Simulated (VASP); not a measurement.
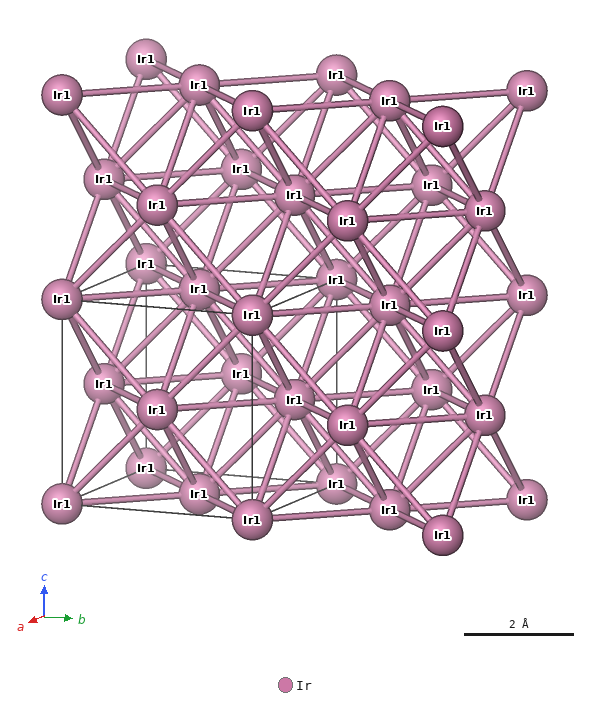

The structure as given in the input (ball-and-stick view of the cell 4 times as large as that of the calculation, set on its symmetry axes, repeated 1 × 2 × 2, seen slightly off an axis; atoms are numbered from 1 in the order of the input). Near neighbours in the crystal (not all of them lie inside the picture): Ir has 12 Ir at 2.73 Å.

## Geometry relaxation of Ir (part 1 of 2)

Ir (Fm-3m, 1 atom in the cell), computed with Kohn-Sham DFT of a periodic cell, r2SCAN, VASP PAW PBE potentials, recommended, no spin polarisation (VASP 6.6.1).

The structure derives from a Materials Project entry.

**INCAR**
```
SYSTEM = Ir
ALGO     = Normal         ! electronic algorithm
EDIFF    = 1E-7           ! SCF threshold, eV
EDIFFG   = -0.005         ! ionic threshold
ENCUT    = 600            ! plane-wave cutoff, eV
IBRION   = 2              ! ionic algorithm
ISIF     = 3              ! what is computed and relaxed
ISMEAR   = 0              ! smearing method
LASPH    = .TRUE.         ! aspherical terms in the spheres
LCHARG   = .FALSE.        ! write CHGCAR
LMIXTAU  = .TRUE.       
LREAL    = .FALSE.        ! projectors in reciprocal space
LWAVE    = .FALSE.        ! write WAVECAR
METAGGA  = R2SCAN         ! meta-GGA
NELM     = 60             ! most SCF steps
NSW      = 90             ! ionic steps
PREC     = Accurate       ! precision mode
SIGMA    = 0.1            ! smearing width, eV
```

**KPOINTS**
```
k-points
0
G
  18 18 18
  0 0 0
```

**POSCAR**
```
Ir
1.0
    0.0000000000      1.9269646700      1.9269646700
    1.9269646700      0.0000000000      1.9269646700
    1.9269646700      1.9269646700      0.0000000000
Ir
1
Direct
    0.0000000000      0.0000000000      0.0000000000
```

Run as:
```bash
cat potpaw_PBE.64/Ir/POTCAR > POTCAR
mpirun -np 1 vasp_std > vasp.out
```

**OSZICAR**
```
N       E                     dE             d eps       ncg     rms          rms(c)
DAV:   1     0.530693936988E+01    0.53069E+01   -0.50684E+03  3128   0.120E+03
DAV:   2    -0.539528387999E+02   -0.59260E+02   -0.57700E+02  3136   0.222E+02
DAV:   3    -0.547135130258E+02   -0.76067E+00   -0.75950E+00  4480   0.352E+01
DAV:   4    -0.547189290114E+02   -0.54160E-02   -0.54148E-02  4000   0.215E+00
DAV:   5    -0.547189831890E+02   -0.54178E-04   -0.54176E-04  4576   0.141E-01    0.154E+01
DAV:   6    -0.519148225832E+02    0.28042E+01   -0.26888E+00  3576   0.208E+01    0.502E+00
DAV:   7    -0.522381844449E+02   -0.32336E+00   -0.26882E-01  3120   0.549E+00    0.338E+00
DAV:   8    -0.520982588997E+02    0.13993E+00   -0.32359E-01  3168   0.452E+00    0.107E+00
DAV:   9    -0.523635582988E+02   -0.26530E+00   -0.91646E-02  3136   0.229E+00    0.346E-01
DAV:  10    -0.523676807928E+02   -0.41225E-02   -0.66224E-03  3504   0.748E-01    0.179E-01
DAV:  11    -0.523649265875E+02    0.27542E-02   -0.23088E-03  3584   0.532E-01    0.221E-01
DAV:  12    -0.523701337318E+02   -0.52071E-02   -0.23063E-03  3280   0.412E-01    0.291E-02
DAV:  13    -0.523702704205E+02   -0.13669E-03   -0.21892E-04  4192   0.130E-01    0.170E-02
DAV:  14    -0.523702703688E+02    0.51690E-07   -0.47870E-06  3792   0.233E-02    0.780E-03
DAV:  15    -0.523702716329E+02   -0.12640E-05   -0.20587E-06  3904   0.163E-02    0.428E-03
DAV:  16    -0.523702740515E+02   -0.24186E-05   -0.16764E-06  3248   0.118E-02    0.989E-04
DAV:  17    -0.523702740527E+02   -0.12787E-08   -0.13556E-07  2904   0.393E-03
   1 F= -.52370274E+02 E0= -.52367746E+02  d E =-.523703E+02
       N       E                     dE             d eps       ncg     rms          rms(c)
DAV:   1    -0.523711365558E+02   -0.86250E-03   -0.50220E-02  3360   0.373E+00    0.310E-01
DAV:   2    -0.523700027383E+02    0.11338E-02   -0.33404E-03  3456   0.730E-01    0.990E-02
DAV:   3    -0.523699654948E+02    0.37244E-04   -0.34027E-04  3600   0.272E-01    0.551E-02
DAV:   4    -0.523700083441E+02   -0.42849E-04   -0.34019E-05  3624   0.436E-02    0.329E-02
DAV:   5    -0.523700100879E+02   -0.17438E-05   -0.77751E-06  4432   0.278E-02    0.372E-03
DAV:   6    -0.523700107769E+02   -0.68898E-06   -0.15152E-06  3480   0.130E-02    0.890E-04
DAV:   7    -0.523700111142E+02   -0.33729E-06   -0.21312E-07  3144   0.651E-03    0.398E-04
DAV:   8    -0.523700109608E+02    0.15342E-06   -0.49518E-08  1688   0.253E-03    0.184E-04
DAV:   9    -0.523700110181E+02   -0.57293E-07   -0.58471E-09  1568   0.126E-03
   2 F= -.52370011E+02 E0= -.52367511E+02  d E =0.263035E-03
       N       E                     dE             d eps       ncg     rms          rms(c)
DAV:   1    -0.523710104768E+02   -0.99952E-03   -0.31189E-02  3344   0.294E+00    0.239E-01
DAV:   2    -0.523702975182E+02    0.71296E-03   -0.21074E-03  3424   0.577E-01    0.800E-02
DAV:   3    -0.523702686532E+02    0.28865E-04   -0.20816E-04  3600   0.212E-01    0.456E-02
DAV:   4    -0.523702944941E+02   -0.25841E-04   -0.32905E-05  3552   0.428E-02    0.233E-02
DAV:   5    -0.523702931285E+02    0.13656E-05   -0.34355E-06  4392   0.241E-02    0.276E-03
DAV:   6    -0.523702934911E+02   -0.36257E-06   -0.76396E-07  3744   0.953E-03    0.750E-04
DAV:   7    -0.523702939982E+02   -0.50710E-06   -0.16234E-07  3144   0.561E-03    0.225E-04
DAV:   8    -0.523702940981E+02   -0.99931E-07   -0.24546E-08  1640   0.199E-03
   3 F= -.52370294E+02 E0= -.52367772E+02  d E =-.200454E-04
```

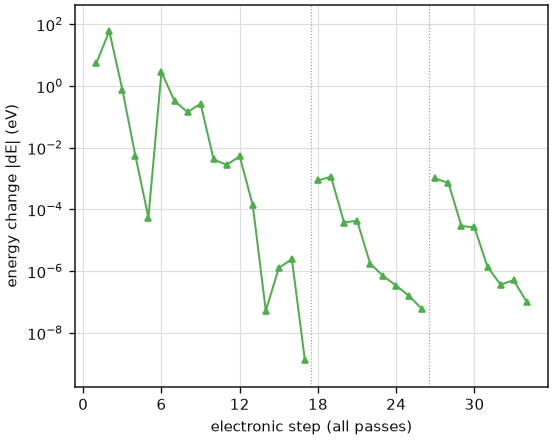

Convergence of the self-consistent field: energy change |dE| against the electronic step. Each stretch between dotted lines is the SCF of one geometry step of a relaxation. The 3 ionic steps take 8 to 17 electronic steps each. The density is held fixed in the first few steps, and dE rises again when its update begins.

**Parts of OUTCAR**
```
SYSTEM = Ir
   EDIFF = 1E-7
   EDIFFG = -0.005
   ENCUT = 600
   IBRION = 2
   ISIF = 3
   ISMEAR = 0
   LASPH = .TRUE.
   LREAL = .FALSE.
   METAGGA = R2SCAN
   NELM = 60
   NSW = 90
   PREC = Accurate

 ion  position               nearest neighbor table
   1  0.000  0.000  0.000-

  LATTYP: Found a face centered cubic cell.
 ALAT       =     3.8539293400

  Lattice vectors:

 A1 = (   0.0000000000,   1.9269646700,   1.9269646700)
 A2 = (   1.9269646700,   0.0000000000,   1.9269646700)
 A3 = (   1.9269646700,   1.9269646700,   0.0000000000)

Analysis of symmetry for initial positions (statically):
=====================================================================
 Subroutine PRICEL returns:
 Original cell was already a primitive cell.

 Routine SETGRP: Setting up the symmetry group for a
 face centered cubic supercell.

 Subroutine GETGRP returns: Found 48 space group operations
 (whereof 48 operations were pure point group operations)
 out of a pool of 48 trial point group operations.

The static configuration has the point symmetry O_h .

Analysis of symmetry for dynamics (positions and initial velocities):
=====================================================================
 Subroutine PRICEL returns:
 Original cell was already a primitive cell.

 Routine SETGRP: Setting up the symmetry group for a
 face centered cubic supercell.

 Subroutine GETGRP returns: Found 48 space group operations
 (whereof 48 operations were pure point group operations)
 out of a pool of 48 trial point group operations.

The dynamic configuration has the point symmetry O_h .

 Subroutine INISYM returns: Found 48 space group operations
 (whereof 48 operations are pure point group operations),
 and found     1 'primitive' translations

----------------------------------------------------------------------------------------

                                     Primitive cell

  volume of cell :      14.3104

  direct lattice vectors                    reciprocal lattice vectors
     0.000000000  1.926964670  1.926964670    -0.259475437  0.259475437  0.259475437
     1.926964670  0.000000000  1.926964670     0.259475437 -0.259475437  0.259475437
     1.926964670  1.926964670  0.000000000     0.259475437  0.259475437 -0.259475437

  length of vectors
     2.725139571  2.725139571  2.725139571     0.449424640  0.449424640  0.449424640

  position of ions in fractional coordinates (direct lattice)
     0.000000000  0.000000000  0.000000000

  ion indices of the primitive-cell ions
   primitive index   ion index
                 1           1

----------------------------------------------------------------------------------------

 KPOINTS: k-points

Automatic generation of k-mesh.
 Grid dimensions read from file:
 generate k-points for:   18   18   18

 Generating k-lattice:

  Cartesian coordinates                     Fractional coordinates (reciprocal lattice)
    -0.014415302  0.014415302  0.014415302     0.055555556  0.000000000  0.000000000
     0.014415302 -0.014415302  0.014415302     0.000000000  0.055555556  0.000000000
     0.014415302  0.014415302 -0.014415302     0.000000000  0.000000000  0.055555556

  Length of vectors
     0.024968036  0.024968036  0.024968036

  Shift w.r.t. Gamma in fractional coordinates (k-lattice)
     0.000000000  0.000000000  0.000000000

 Subroutine IBZKPT returns following result:
 ===========================================

 Found    195 irreducible k-points:

 Following reciprocal coordinates:
            Coordinates               Weight
  0.000000  0.000000  0.000000      1.000000
  0.055556  0.000000  0.000000      8.000000
  0.111111  0.000000  0.000000      8.000000
  0.166667  0.000000  0.000000      8.000000
  0.222222  0.000000  0.000000      8.000000
  0.277778  0.000000  0.000000      8.000000
  0.333333  0.000000  0.000000      8.000000
  0.388889  0.000000  0.000000      8.000000
  0.444444  0.000000  0.000000      8.000000
  0.500000  0.000000  0.000000      4.000000
  0.055556  0.055556  0.000000      6.000000
  0.111111  0.055556  0.000000     24.000000
  0.166667  0.055556  0.000000     24.000000
  0.222222  0.055556  0.000000     24.000000
  0.277778  0.055556  0.000000     24.000000
  0.333333  0.055556  0.000000     24.000000
  0.388889  0.055556  0.000000     24.000000
  0.444444  0.055556  0.000000     24.000000
  0.500000  0.055556  0.000000     24.000000
 -0.444444  0.055556  0.000000     24.000000
 -0.388889  0.055556  0.000000     24.000000
 -0.333333  0.055556  0.000000     24.000000
 -0.277778  0.055556  0.000000     24.000000
 -0.222222  0.055556  0.000000     24.000000
 [... further k-points ...]
```

The r2SCAN cell relaxation behind this took 2 min on one MPI rank of Intel Xeon Platinum 8559C (Emerald Rapids). The host was shared with other jobs.
